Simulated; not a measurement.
# Formation energy of H_O in SiO₂

H on an O site (H_O) in SiO₂ (P3₂21), in a supercell of 72 atoms. The energies are HSE06 results of an electronic-structure code. Formation energies are given with chemical potentials of the pure elements. For O that is the O-rich limit. Other conditions shift all charge states alike, by an amount that depends on the compounds of H too. The solid line is the lowest formation energy, dotted lines continue each charge state, and the slope is the charge.

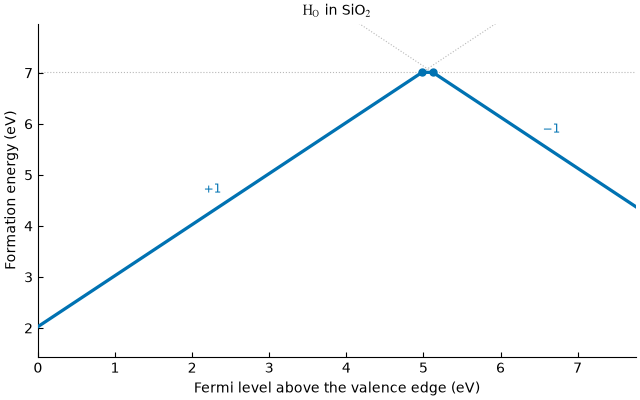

As the Fermi level rises through the gap, the lowest state goes +1 → 0 → −1. The transition levels are ε(+1/0) = 4.98 eV and ε(0/−1) = 5.12 eV above the valence edge. The range of 0 is narrower than the shift that the finite-size corrections give these levels, so it is uncertain.

```
charge state  formation energy at the valence edge (eV)  at the conduction edge (eV)
          +1                                       2.03                         9.78
           0                                       7.01                         7.01
          −1                                      12.13                         4.38
```

Charge states from +2 to −1 were run. In charge state +2 carriers would sit in a band of the host, so it is left out. The corrections for finite cell size reach 0.45 eV. The gap is 7.75 eV in HSE06; for gaps this wide it too falls short as a rule. H is taken from the pure element. If one of its compounds is more stable under these conditions, the defect costs more, by the same amount in every charge state.

Unless a measurement is named, the values are calculated.

Wall times in the study that this comes from, which may hold more runs than are used here, all on 4 threads of Arm Neoverse V2, shared host:

| run | level | formula | atoms | charge | k-mesh | cutoff | wall time |
| --- | --- | --- | --- | --- | --- | --- | --- |
| relaxation of atoms, from a saved state | HSE06 | Si24HO47 | 72 | -1 | 1×1×1 | 420 eV | 10 min |
| relaxation of atoms, from a saved state | HSE06, spin-polarised | Si24HO47 | 72 | 0 | 1×1×1 | 420 eV | 19 min |
| relaxation of atoms, from a saved state | HSE06 | Si24HO47 | 72 | +1 | 1×1×1 | 420 eV | 12 min |
| relaxation of atoms, from a saved state | HSE06, spin-polarised | Si24HO47 | 72 | +2 | 1×1×1 | 420 eV | 50 min |
| relaxation of atoms | HSE06 | SiO2 | 18 | 0 | 2×2×1 | 420 eV | 29 s |
| SCF, from a saved state | HSE06 | Si24HO47 | 72 | -1 | 1×1×1 | 420 eV | 82 s |
| SCF and fields at the nuclei, from a saved state | HSE06, spin-polarised | Si24HO47 | 72 | 0 | 1×1×1 | 420 eV | 3.2 min |
| SCF, from a saved state | HSE06 | Si24HO47 | 72 | +1 | 1×1×1 | 420 eV | 80 s |
| SCF and fields at the nuclei, from a saved state | HSE06, spin-polarised | Si24HO47 | 72 | +2 | 1×1×1 | 420 eV | 2.7 min |
| SCF and bands | HSE06 | SiO2 | 18 | 0 | 2×2×1 | 420 eV | 14 min |
| place-levels (post-processing) | HSE06 | Si24HO47 | 72 | 0 | – | – | 0.23 s |

Each time is that of one step. Some steps read the files of earlier runs, which need not all be listed here.
